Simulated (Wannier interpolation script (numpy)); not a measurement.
# The intrinsic anomalous Hall effect of Fe

Fe, cubic, space group Im3̄m (No. 229); a = 2.840 Å. The ferromagnetic state has a spin moment of 2.23 μB an atom. The run is a PBE calculation with spin–orbit coupling in Quantum ESPRESSO; Wannier functions (7 × 7 × 7 k-points) carry it to the 154 × 154 × 154 points of the sum, with Fermi occupations at 300 K. Moments lie along a body diagonal of the cube. Positive values count along the magnetisation (the majority spins point the other way).

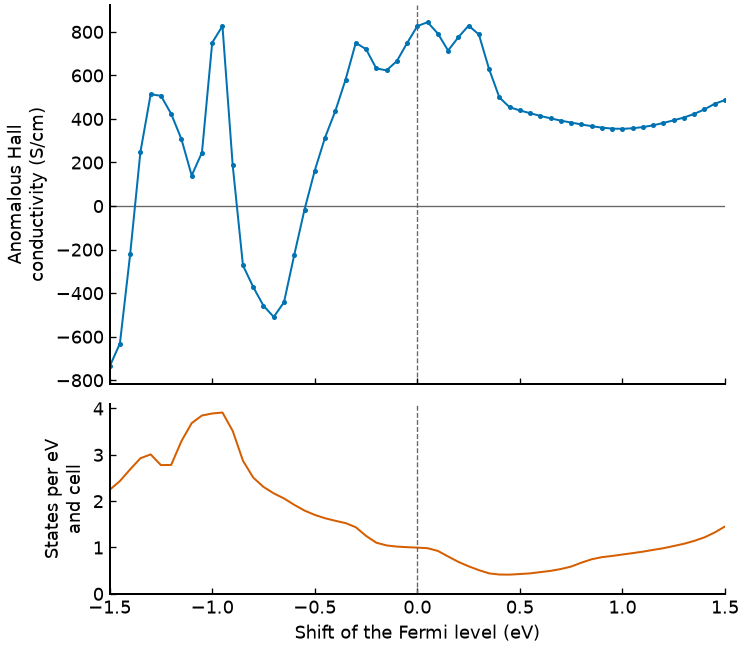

At the Fermi level the anomalous Hall conductivity is 826 S/cm. Within 0.1 eV to either side it lies between 665 and 844 S/cm. The curve crosses zero at about −1.40, −0.90 and −0.55 eV. The unnamed code, with its own potentials, gives 847 S/cm for the same cell. Small kinks in the curve can come from the finite mesh. The lower panel shows the density of states on the same axis. About 1030 S/cm is measured for bulk iron, as quoted by X. Wang and co-workers, arXiv:0708.0858 (2007), who compute 753 S/cm with moments along a cube edge. The value here has the right sign and lies within a fifth of the measured one. Shifting the Fermi level leaves the bands as they are, which real doping does only roughly. The sum holds the intrinsic contribution only, without scattering.

The value at the Fermi level (S/cm) on finer and finer k meshes:

```
           mesh  at 0 K  at 300 K
   49 × 49 × 49     881       810
105 × 105 × 105     853       820
154 × 154 × 154     890       826
```

Measured cost of this study's runs, whether or not they are used above (PBE, spin-orbit, Fe, 1 atom, cutoff 1047.6 eV), on shared hosts:

| program | run | k-mesh | hardware | wall time |
| --- | --- | --- | --- | --- |
| Quantum ESPRESSO's pw.x | SCF | 10×10×10 | 4 MPI ranks of Arm Neoverse N1 | 48 s |
| Quantum ESPRESSO's pw.x | states at fixed density | 7×7×7 | 4 MPI ranks of Arm Neoverse N1 | 1.9 min |
| Wannier interpolation script | sums over meshes up to 154×154×154 | 7×7×7 | 4 threads of Arm Neoverse N1 | 3.1 min |

Each time is that of one step. Some steps read the files of earlier runs, which need not all be listed here.
